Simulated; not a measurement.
## Run report: GaPdN, geometry relaxation (part 1 of 4)

System: GaPdN (interface cell, 36 atoms in the cell).
Method: DFT PBE, scalar-relativistic, plane waves, PAW, no spin polarisation.

The structure derives from an entry of the Crystallography Open Database. It belongs to a series of runs on one base structure; here: film shifted by (0, 0) in the plane. Figures and captions count atoms from 1; the log counts them from 0 in places.

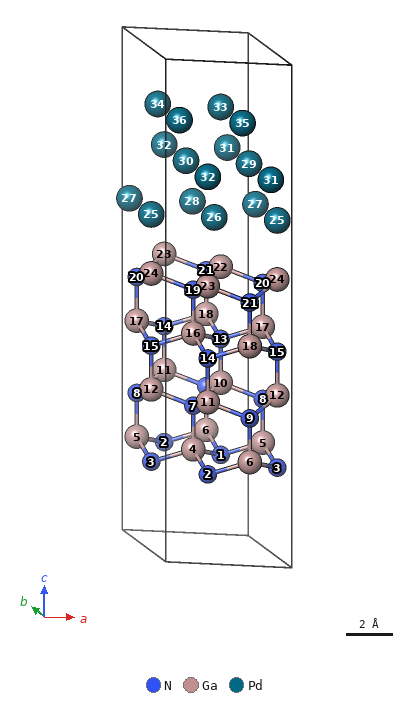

*The starting structure (ball-and-stick view of the cell of the calculation, with the vacuum cut short, seen slightly off an axis; atoms are numbered from 1 in the order of the input).*

The input:
```yaml
crystal:
  lattice:
    - [5.5744824363, 0.0, 0.0]
    - [-2.7872412181, 4.8276434027, 0.0]
    - [0.0, 0.0, 30.7336341549]
  atoms:
    - { symbol: "N", position: [0.6666666667, 0.6666666667, 0.2440323185] }
    - { symbol: "N", position: [0.3333333333, 0.0, 0.2440323185] }
    - { symbol: "N", position: [0.0, 0.3333333333, 0.2440323185] }
    - { symbol: Ga, position: [0.3333333333, 0.3333333333, 0.2650605386] }
    - { symbol: Ga, position: [0.0, 0.6666666667, 0.2650605386] }
    - { symbol: Ga, position: [0.6666666667, 0.0, 0.2650605386] }
    - { symbol: "N", position: [0.3333333333, 0.3333333333, 0.3293302437] }
    - { symbol: "N", position: [0.0, 0.6666666667, 0.3293302437] }
    - { symbol: "N", position: [0.6666666667, 0.0, 0.3293302437] }
    - { symbol: Ga, position: [0.6666666667, 0.6666666667, 0.3503584637] }
    - { symbol: Ga, position: [0.3333333333, 0.0, 0.3503584637] }
    - { symbol: Ga, position: [0.0, 0.3333333333, 0.3503584637] }
    - { symbol: "N", position: [0.6666666667, 0.6666666667, 0.4146281688] }
    - { symbol: "N", position: [0.3333333333, 0.0, 0.4146281688] }
    - { symbol: "N", position: [0.0, 0.3333333333, 0.4146281688] }
    - { symbol: Ga, position: [0.3333333333, 0.3333333333, 0.4356563888] }
    - { symbol: Ga, position: [0.0, 0.6666666667, 0.4356563888] }
    - { symbol: Ga, position: [0.6666666667, 0.0, 0.4356563888] }
    - { symbol: "N", position: [0.3333333333, 0.3333333333, 0.4999260939] }
    - { symbol: "N", position: [0.0, 0.6666666667, 0.4999260939] }
    - { symbol: "N", position: [0.6666666667, 0.0, 0.4999260939] }
    - { symbol: Ga, position: [0.6666666667, 0.6666666667, 0.5209543139] }
    - { symbol: Ga, position: [0.3333333333, 0.0, 0.5209543139] }
    - { symbol: Ga, position: [0.0, 0.3333333333, 0.5209543139] }
    - { symbol: Pd, position: [0.0, 0.3333333333, 0.6078298193] }
    - { symbol: Pd, position: [0.5, 0.3333333333, 0.6078298193] }
    - { symbol: Pd, position: [0.0, 0.8333333333, 0.6078298193] }
    - { symbol: Pd, position: [0.5, 0.8333333333, 0.6078298193] }
    - { symbol: Pd, position: [0.8333333333, 0.5, 0.6818987504] }
    - { symbol: Pd, position: [0.3333333333, 0.5, 0.6818987504] }
    - { symbol: Pd, position: [0.8333333333, 0.0, 0.6818987504] }
    - { symbol: Pd, position: [0.3333333333, 0.0, 0.6818987504] }
    - { symbol: Pd, position: [0.6666666667, 0.6666666667, 0.7559676815] }
    - { symbol: Pd, position: [0.1666666667, 0.6666666667, 0.7559676815] }
    - { symbol: Pd, position: [0.6666666667, 0.1666666667, 0.7559676815] }
    - { symbol: Pd, position: [0.1666666667, 0.1666666667, 0.7559676815] }
basis:
  ecutwfc: 420
kpoints:
  mp_grid: { grid: [9, 9, 1] }
hamiltonian:
  xc: pbe
scf:
  occupations: { method: gaussian, width: 0.1 }
output:
  forces: true
  eigenvalues: true
  populations: true
  write_density: true
  write_potential: true
  elf: true
  volumetric_format: npy
relax:
  adjacent_minimum: "off"
  f_tol: 0.03
  max_steps: 70
efield:
  axis: 3
  dipole_correction: true
  ramp_width: 0.04
```

Machine: 8 threads of AMD EPYC (Zen 5), 64 GiB of memory available, shared host.

Run as:
```bash
dft run input.yaml --threads 8 --pin off --max-ram 20480MiB --backend cpu --events-out ev --progress --plain --runs-dir out
```

Log:
```
Engine: dft, x86_64-unknown-linux-gnu
Pseudopotentials: kind: paw
Pseudopotential: N, paw, valence charge 5, recommended cutoff 420 eV (normal), N.paw
Pseudopotential: Ga, paw, valence charge 13, recommended cutoff 420 eV (normal), Ga.paw
Pseudopotential: Pd, paw, valence charge 18, recommended cutoff 420 eV (normal), Pd.paw
Functional definition: PBE
  parameter kappa = 0.804
  parameter beta = 0.06672455060314922
  exchange = pbe_x(kappa = kappa, mu = beta*pi^2/3)
  correlation = pbe_c(beta = beta)
Crystal: 36 atoms, lattice volume = 827.092 Å³
Basis set: ecut = 420 eV, 16231 PW (Γ), exchange–correlation on 80×80×432 points (8 copies of the dense FFT grid, shifted against one another)
Bands: 260, of which v1, the nominal top of the filled ones, is band 216 counted from 1 (215 counted from 0)
Symmetry: 3 space group operations
Space group: P3 (ITA 143), of the structure as read, at distance tolerance 9.4e-5 Å
k-points: 15 of 81 (time reversal used)
Non-local potential: N, projectors of the file, l = 0: 2, l = 1: 2, l = 2: 1
Non-local potential: Ga, projectors of the file, l = 0: 2, l = 1: 2, l = 2: 3, l = 3: 1
Non-local potential: Pd, projectors of the file, l = 0: 2, l = 1: 2, l = 2: 2, l = 3: 1
PAW form: soft (Blöchl's): semilocal exchange-correlation on the pseudo side does not see the compensation charge
PAW one-centre angular grid: N, 110 points (default); XC on 64 Gauss nodes
PAW one-centre angular grid: Ga, 590 points (default); XC on 64 Gauss nodes
PAW one-centre angular grid: Pd, 590 points (default); XC on 64 Gauss nodes
Initial density: superposition of atomic densities (neutral atoms: chi_scale 0, normalization atom), corrected by the library's trained network
Initial wavefunctions: pseudopotential atomic-orbital guess
Functional: x = pbe(κ = 0.804, μ = 0.2195149727645171), c = pbe(β = 0.06672455060314922)
SCF iter   1: F=—  HF=-133680.170352 eV  |F-HF|=—  |Δ(HF+E_count)|=         —  Δρ=2.47e-2  dr2=8.37e1  ethr=1.77e-3  p=0.323 e·Å  D=7.07e-2 V/Å  ΔV_dip=-2.17 eV  dr2_dipole=4.48e1  V_vac-E_F(+/−)=4.95/7.12 eV  ⟨swp⟩=6.8  Hψ=14673  notcnv=0  defer=383
efield: sawtooth ramp at fractional position 0.9800 (placed from the atoms, in the widest stretch of the axis that holds none; the zero of the levels goes with the place), width 0.0400; the density the first Hamiltonian is built on has a dipole p = 0.323 e·Å; the dipole correction subtracts the counter field D = 7.07e-2 V/Å, which shifts the + side's vacuum level by -2.17 eV against the − side's; the planar-averaged density in the ramp window peaks in size at 6.4e-5 e/Å³
preconditioner: auto → LDOS  [metal: Δε(μ)=0.011 eV  Ē_g=12.459 eV  σ=0.100 eV  W_gap=0.06  n_scr=202 (ndim 8)  ℏωp=23.7 eV  f_vac=0.399  D(μ)=29.27/eV (n_scr^D=216)  β→1.0]
SCF iter   2: F=—  HF=-133685.834439 eV  |F-HF|=—  |Δ(HF+E_count)|=    5.66e0  Δρ=6.31e-2  dr2=6.63e2  ethr=1.77e-3  p=0.587 e·Å  D=1.28e-1 V/Å  ΔV_dip=-3.95 eV  dr2_dipole=6.28e2  V_vac-E_F(+/−)=4.68/8.63 eV  ⟨swp⟩=2.0  Hψ=4702  notcnv=0  defer=524  recentre
SCF iter   3: F=—  HF=-133680.449023 eV  |F-HF|=—  |Δ(HF+E_count)|=    5.39e0  Δρ=3.27e-2  dr2=1.24e2  ethr=1.77e-3  p=0.280 e·Å  D=6.12e-2 V/Å  ΔV_dip=-1.88 eV  dr2_dipole=1.18e2  V_vac-E_F(+/−)=5.29/7.16 eV  ⟨swp⟩=2.0  Hψ=4926  notcnv=0  defer=494
SCF iter   4: F=—  HF=-133679.476845 eV  |F-HF|=—  |Δ(HF+E_count)|=   9.72e-1  Δρ=5.93e-3  dr2=2.06e0  ethr=1.77e-3  p=0.353 e·Å  D=7.73e-2 V/Å  ΔV_dip=-2.37 eV  dr2_dipole=2.05e0  V_vac-E_F(+/−)=5.16/7.53 eV  ⟨swp⟩=1.3  Hψ=4495  notcnv=0  defer=405
SCF iter   5: F=—  HF=-133679.475457 eV  |F-HF|=—  |Δ(HF+E_count)|=   1.39e-3  Δρ=3.29e-3  dr2=1.92e0  ethr=4.76e-4  p=0.338 e·Å  D=7.40e-2 V/Å  ΔV_dip=-2.27 eV  dr2_dipole=1.60e0  V_vac-E_F(+/−)=5.22/7.49 eV  ⟨swp⟩=1.0  Hψ=3387  notcnv=0  defer=452
SCF iter   6: F=—  HF=-133679.474753 eV  |F-HF|=—  |Δ(HF+E_count)|=   7.04e-4  Δρ=5.58e-3  dr2=3.24e0  ethr=4.46e-4  p=0.346 e·Å  D=7.57e-2 V/Å  ΔV_dip=-2.33 eV  dr2_dipole=3.15e0  V_vac-E_F(+/−)=5.21/7.54 eV  ⟨swp⟩=1.0  Hψ=3387  notcnv=0  defer=452
SCF iter   7: F=—  HF=-133679.469187 eV  |F-HF|=—  |Δ(HF+E_count)|=   5.57e-3  Δρ=4.17e-3  dr2=1.70e0  ethr=4.46e-4  p=0.341 e·Å  D=7.46e-2 V/Å  ΔV_dip=-2.29 eV  dr2_dipole=1.59e0  V_vac-E_F(+/−)=5.24/7.53 eV  ⟨swp⟩=1.0  Hψ=3387  notcnv=0  defer=452
SCF iter   8: F=—  HF=-133679.462818 eV  |F-HF|=—  |Δ(HF+E_count)|=   6.37e-3  Δρ=2.91e-3  dr2=8.29e-1  ethr=3.93e-4  p=0.336 e·Å  D=7.35e-2 V/Å  ΔV_dip=-2.26 eV  dr2_dipole=7.70e-1  V_vac-E_F(+/−)=5.26/7.52 eV  ⟨swp⟩=1.0  Hψ=3387  notcnv=0  defer=452
SCF iter   9: F=—  HF=-133679.458858 eV  |F-HF|=—  |Δ(HF+E_count)|=   3.96e-3  Δρ=4.13e-4  dr2=1.68e-2  ethr=1.92e-4  p=0.330 e·Å  D=7.22e-2 V/Å  ΔV_dip=-2.22 eV  dr2_dipole=1.20e-2  V_vac-E_F(+/−)=5.27/7.49 eV  ⟨swp⟩=1.0  Hψ=3387  notcnv=0  defer=452
SCF iter  10: F=—  HF=-133679.460130 eV  |F-HF|=—  |Δ(HF+E_count)|=   1.27e-3  Δρ=8.47e-4  dr2=6.14e-2  ethr=3.89e-6  p=0.331 e·Å  D=7.24e-2 V/Å  ΔV_dip=-2.23 eV  dr2_dipole=5.72e-2  V_vac-E_F(+/−)=5.26/7.49 eV  ⟨swp⟩=1.1  Hψ=4552  notcnv=0  defer=470
SCF iter  11: F=—  HF=-133679.459991 eV  |F-HF|=—  |Δ(HF+E_count)|=   1.39e-4  Δρ=2.82e-4  dr2=9.49e-4  ethr=3.89e-6  p=0.332 e·Å  D=7.25e-2 V/Å  ΔV_dip=-2.23 eV  dr2_dipole=4.41e-5  V_vac-E_F(+/−)=5.26/7.49 eV  ⟨swp⟩=1.0  Hψ=3385  notcnv=0  defer=470
SCF iter  12: F=—  HF=-133679.460060 eV  |F-HF|=—  |Δ(HF+E_count)|=   6.88e-5  Δρ=1.82e-4  dr2=4.19e-4  ethr=2.20e-7  p=0.332 e·Å  D=7.25e-2 V/Å  ΔV_dip=-2.23 eV  dr2_dipole=1.26e-6  V_vac-E_F(+/−)=5.26/7.49 eV  ⟨swp⟩=2.1  Hψ=4809  notcnv=0  defer=470
SCF iter  13: F=—  HF=-133679.460066 eV  |F-HF|=—  |Δ(HF+E_count)|=   6.85e-6  Δρ=6.79e-5  dr2=3.50e-4  ethr=9.70e-8  p=0.331 e·Å  D=7.24e-2 V/Å  ΔV_dip=-2.22 eV  dr2_dipole=2.12e-4  V_vac-E_F(+/−)=5.26/7.48 eV  ⟨swp⟩=2.0  Hψ=5463  notcnv=0  defer=470
SCF iter  14: F=—  HF=-133679.460064 eV  |F-HF|=—  |Δ(HF+E_count)|=   2.93e-6  Δρ=4.43e-5  dr2=1.96e-4  ethr=8.10e-8  p=0.331 e·Å  D=7.24e-2 V/Å  ΔV_dip=-2.22 eV  dr2_dipole=1.61e-4  V_vac-E_F(+/−)=5.26/7.48 eV  ⟨swp⟩=2.0  Hψ=3896  notcnv=0  defer=470
SCF iter  15: F=-133679.460051 eV  HF=-133679.460063 eV  |F-HF|=1.21e-5  |Δ(HF+E_count)|=   3.31e-7  Δρ=1.99e-5  dr2=1.22e-5  ethr=5.21e-9  p=0.331 e·Å  D=7.24e-2 V/Å  ΔV_dip=-2.22 eV  dr2_dipole=3.21e-6  V_vac-E_F(+/−)=5.26/7.49 eV  ⟨swp⟩=23.8  Hψ=41547  notcnv=0
SCF 1 converged in 15 iterations: F = -133679.460051 eV  dr2 = 1.22e-5
  greatest PAW one-centre occupation: 0.999 electrons in one spin orbital (limit 2), on the Pd atom at site 32 (counted from 0), in its partial waves of l = 0
relax step   1: F+E_penalty+E_count = -133679.46005107 eV  Δ(F+E_penalty+E_count) = +0.000e0 eV  max|allowed force component| = 1.877e0 eV/Å  Δτ_max = 0.0000 Å  (15 SCF iters, dr2 threshold 2.25e-5 eV, accepted)
Initial density: handed on by an earlier stage of this run
Initial wavefunctions: those handed on with the density
iter 1 solved again at ethr=1.19e-3 eV; its pass at ethr=3.10e-3 eV (dr2=5.13e0 eV) is discarded
SCF iter   1: F=—  HF=-133680.814623 eV  |F-HF|=—  |Δ(HF+E_count)|=         —  Δρ=1.46e-2  dr2=5.13e0  ethr=1.19e-3  p=0.331 e·Å  D=7.24e-2 V/Å  ΔV_dip=-2.22 eV  dr2_dipole=3.11e0  V_vac-E_F(+/−)=5.31/7.53 eV  ⟨swp⟩=1.0  Hψ=13633  notcnv=0  defer=348
efield: sawtooth ramp at fractional position 0.9800 (handed on by an earlier solve), width 0.0400; the density the first Hamiltonian is built on has a dipole p = 0.331 e·Å; the dipole correction subtracts the counter field D = 7.24e-2 V/Å, which shifts the + side's vacuum level by -2.22 eV against the − side's; the planar-averaged density in the ramp window peaks in size at 8.1e-6 e/Å³
preconditioner: auto → LDOS  [metal: Δε(μ)=0.028 eV  Ē_g=12.507 eV  σ=0.100 eV  W_gap=0.16  n_scr=202 (ndim 8)  ℏωp=23.7 eV  f_vac=0.401  D(μ)=47.53/eV (n_scr^D=456)  β→1.0]
SCF iter   2: F=—  HF=-133680.656199 eV  |F-HF|=—  |Δ(HF+E_count)|=   1.58e-1  Δρ=1.50e-2  dr2=1.74e1  ethr=1.19e-3  p=0.297 e·Å  D=6.50e-2 V/Å  ΔV_dip=-2.00 eV  dr2_dipole=1.52e1  V_vac-E_F(+/−)=5.31/7.31 eV  ⟨swp⟩=2.0  Hψ=5955  notcnv=0  defer=348  recentre
SCF iter   3: F=—  HF=-133680.429359 eV  |F-HF|=—  |Δ(HF+E_count)|=   2.27e-1  Δρ=2.36e-3  dr2=1.23e-1  ethr=1.19e-3  p=0.304 e·Å  D=6.65e-2 V/Å  ΔV_dip=-2.04 eV  dr2_dipole=4.77e-3  V_vac-E_F(+/−)=5.31/7.35 eV  ⟨swp⟩=2.0  Hψ=4583  notcnv=0  defer=512
SCF iter   4: F=—  HF=-133680.429524 eV  |F-HF|=—  |Δ(HF+E_count)|=   1.65e-4  Δρ=1.47e-3  dr2=4.19e-2  ethr=2.86e-5  p=0.291 e·Å  D=6.37e-2 V/Å  ΔV_dip=-1.96 eV  dr2_dipole=5.99e-4  V_vac-E_F(+/−)=5.29/7.25 eV  ⟨swp⟩=2.0  Hψ=5764  notcnv=0  defer=513
SCF iter   5: F=—  HF=-133680.426647 eV  |F-HF|=—  |Δ(HF+E_count)|=   2.88e-3  Δρ=1.16e-3  dr2=2.72e-2  ethr=9.70e-6  p=0.284 e·Å  D=6.22e-2 V/Å  ΔV_dip=-1.91 eV  dr2_dipole=1.75e-3  V_vac-E_F(+/−)=5.30/7.21 eV  ⟨swp⟩=2.0  Hψ=5742  notcnv=0  defer=513
SCF iter   6: F=—  HF=-133680.425600 eV  |F-HF|=—  |Δ(HF+E_count)|=   1.05e-3  Δρ=8.39e-4  dr2=1.32e-2  ethr=6.30e-6  p=0.277 e·Å  D=6.07e-2 V/Å  ΔV_dip=-1.87 eV  dr2_dipole=6.04e-4  V_vac-E_F(+/−)=5.29/7.16 eV  ⟨swp⟩=2.0  Hψ=4808  notcnv=0  defer=513
SCF iter   7: F=—  HF=-133680.425476 eV  |F-HF|=—  |Δ(HF+E_count)|=   1.24e-4  Δρ=6.71e-4  dr2=8.37e-3  ethr=3.06e-6  p=0.269 e·Å  D=5.89e-2 V/Å  ΔV_dip=-1.81 eV  dr2_dipole=3.92e-3  V_vac-E_F(+/−)=5.29/7.11 eV  ⟨swp⟩=2.0  Hψ=4535  notcnv=0  defer=513
SCF iter   8: F=—  HF=-133680.425401 eV  |F-HF|=—  |Δ(HF+E_count)|=   7.45e-5  Δρ=5.31e-4  dr2=6.63e-3  ethr=1.94e-6  p=0.265 e·Å  D=5.80e-2 V/Å  ΔV_dip=-1.78 eV  dr2_dipole=4.26e-3  V_vac-E_F(+/−)=5.30/7.08 eV  ⟨swp⟩=1.8  Hψ=5060  notcnv=0  defer=513
SCF iter   9: F=—  HF=-133680.425341 eV  |F-HF|=—  |Δ(HF+E_count)|=   6.02e-5  Δρ=3.88e-4  dr2=3.11e-3  ethr=1.53e-6  p=0.264 e·Å  D=5.78e-2 V/Å  ΔV_dip=-1.78 eV  dr2_dipole=1.66e-3  V_vac-E_F(+/−)=5.29/7.07 eV  ⟨swp⟩=1.2  Hψ=3475  notcnv=0  defer=513
SCF iter  10: F=—  HF=-133680.425340 eV  |F-HF|=—  |Δ(HF+E_count)|=   1.20e-6  Δρ=1.80e-4  dr2=8.60e-4  ethr=7.21e-7  p=0.265 e·Å  D=5.79e-2 V/Å  ΔV_dip=-1.78 eV  dr2_dipole=3.74e-4  V_vac-E_F(+/−)=5.30/7.08 eV  ⟨swp⟩=2.0  Hψ=5337  notcnv=0  defer=513
SCF iter  11: F=—  HF=-133680.425409 eV  |F-HF|=—  |Δ(HF+E_count)|=   6.88e-5  Δρ=1.13e-4  dr2=9.94e-4  ethr=1.99e-7  p=0.266 e·Å  D=5.83e-2 V/Å  ΔV_dip=-1.79 eV  dr2_dipole=7.64e-4  V_vac-E_F(+/−)=5.30/7.09 eV  ⟨swp⟩=2.0  Hψ=5062  notcnv=0  defer=513
SCF iter  12: F=—  HF=-133680.425408 eV  |F-HF|=—  |Δ(HF+E_count)|=   3.15e-7  Δρ=8.14e-5  dr2=5.50e-4  ethr=1.99e-7  p=0.267 e·Å  D=5.83e-2 V/Å  ΔV_dip=-1.79 eV  dr2_dipole=3.42e-4  V_vac-E_F(+/−)=5.30/7.09 eV  ⟨swp⟩=1.0  Hψ=3387  notcnv=0  defer=513
SCF iter  13: F=-133680.425320 eV  HF=-133680.425410 eV  |F-HF|=9.03e-5  |Δ(HF+E_count)|=   1.70e-6  Δρ=6.61e-5  dr2=8.54e-5  ethr=2.31e-8  p=0.267 e·Å  D=5.85e-2 V/Å  ΔV_dip=-1.80 eV  dr2_dipole=2.16e-5  V_vac-E_F(+/−)=5.30/7.09 eV  ⟨swp⟩=22.5  Hψ=41591  notcnv=0
SCF 2 converged in 13 iterations: F = -133680.425320 eV  dr2 = 8.54e-5
[... from here on the iterations of each SCF are left out, up to the last one ...]
relax step   2: F+E_penalty+E_count = -133680.42531979 eV  Δ(F+E_penalty+E_count) = -9.653e-1 eV  max|allowed force component| = 1.294e0 eV/Å  Δτ_max = 0.1945 Å  (13 SCF iters, dr2 threshold 1.00e-4 eV, accepted)
[... from here on the SCF iterations and repeated set-up lines of each step are left out, up to the last step ...]
SCF 3 converged in 11 iterations: F = -133680.884110 eV  dr2 = 9.11e-5
relax step   3: F+E_penalty+E_count = -133680.88411016 eV  Δ(F+E_penalty+E_count) = -4.588e-1 eV  max|allowed force component| = 4.154e-1 eV/Å  Δτ_max = 0.1906 Å  (11 SCF iters, dr2 threshold 1.00e-4 eV, accepted)
SCF 4 converged in 12 iterations: F = -133680.938989 eV  dr2 = 4.81e-6
relax step   4: F+E_penalty+E_count = -133680.93898901 eV  Δ(F+E_penalty+E_count) = -5.488e-2 eV  max|allowed force component| = 1.120e-1 eV/Å  Δτ_max = 0.0545 Å  (12 SCF iters, dr2 threshold 1.78e-5 eV, accepted)
SCF 5 converged in 13 iterations: F = -133680.943718 eV  dr2 = 2.44e-7
relax step   5: F+E_penalty+E_count = -133680.94371795 eV  Δ(F+E_penalty+E_count) = -4.729e-3 eV  max|allowed force component| = 2.964e-2 eV/Å  Δτ_max = 0.0145 Å  (13 SCF iters, dr2 threshold 9.12e-7 eV, accepted)
iter 1 solved again at ethr=7.64e-11 eV; its pass at ethr=3.10e-3 eV (dr2=3.30e-7 eV) is discarded
SCF iter   1: F=—  HF=-133680.943645 eV  |F-HF|=—  |Δ(HF+E_count)|=         —  Δρ=4.30e-6  dr2=3.42e-7  ethr=7.64e-11  p=0.148 e·Å  D=3.24e-2 V/Å  ΔV_dip=-1.00 eV  dr2_dipole=6.40e-8  V_vac-E_F(+/−)=5.29/6.29 eV  ⟨swp⟩=1.0  Hψ=9090  notcnv=0
efield: sawtooth ramp at fractional position 0.9800 (handed on by an earlier solve), width 0.0400; the density the first Hamiltonian is built on has a dipole p = 0.148 e·Å; the dipole correction subtracts the counter field D = 3.24e-2 V/Å, which shifts the + side's vacuum level by -1.00 eV against the − side's; the planar-averaged density in the ramp window peaks in size at 1.2e-5 e/Å³
preconditioner: auto → LDOS  [metal: Δε(μ)=0.002 eV  Ē_g=12.524 eV  σ=0.100 eV  W_gap=0.01  n_scr=202 (ndim 8)  ℏωp=23.7 eV  f_vac=0.411  D(μ)=47.68/eV (n_scr^D=456)  β→1.0]
SCF iter   2: F=—  HF=-133680.943718 eV  |F-HF|=—  |Δ(HF+E_count)|=   7.34e-5  Δρ=4.38e-6  dr2=4.29e-7  ethr=7.64e-11  p=0.148 e·Å  D=3.24e-2 V/Å  ΔV_dip=-1.00 eV  dr2_dipole=1.76e-9  V_vac-E_F(+/−)=5.29/6.29 eV  ⟨swp⟩=2.1  Hψ=6445  notcnv=0
SCF iter   3: F=—  HF=-133680.943718 eV  |F-HF|=—  |Δ(HF+E_count)|=  3.20e-10  Δρ=2.29e-6  dr2=1.09e-7  ethr=7.64e-11  p=0.148 e·Å  D=3.24e-2 V/Å  ΔV_dip=-1.00 eV  dr2_dipole=1.89e-8  V_vac-E_F(+/−)=5.29/6.29 eV  ⟨swp⟩=2.0  Hψ=6157  notcnv=0
SCF iter   4: F=-133680.943718 eV  HF=-133680.943718 eV  |F-HF|=5.43e-8  |Δ(HF+E_count)|=   5.30e-8  Δρ=1.59e-6  dr2=6.28e-8  ethr=2.31e-11  p=0.148 e·Å  D=3.24e-2 V/Å  ΔV_dip=-1.00 eV  dr2_dipole=1.08e-9  V_vac-E_F(+/−)=5.29/6.29 eV  ⟨swp⟩=13.0  Hψ=28196  notcnv=0
SCF 6 converged in 4 iterations: F = -133680.943718 eV  dr2 = 6.28e-8
relax step   6: F+E_penalty+E_count = -133680.94371807 eV  Δ(F+E_penalty+E_count) = -1.232e-7 eV  max|allowed force component| = 2.969e-2 eV/Å  Δτ_max = 0.0000 Å  (4 SCF iters, accepted)
```

Time and hardware: the PBE relaxation behind this (36 atoms in its input) took 3.3 min (wall time) on 8 threads of AMD EPYC 9R45 (Zen 5). The machine was shared, and the program was a development build.
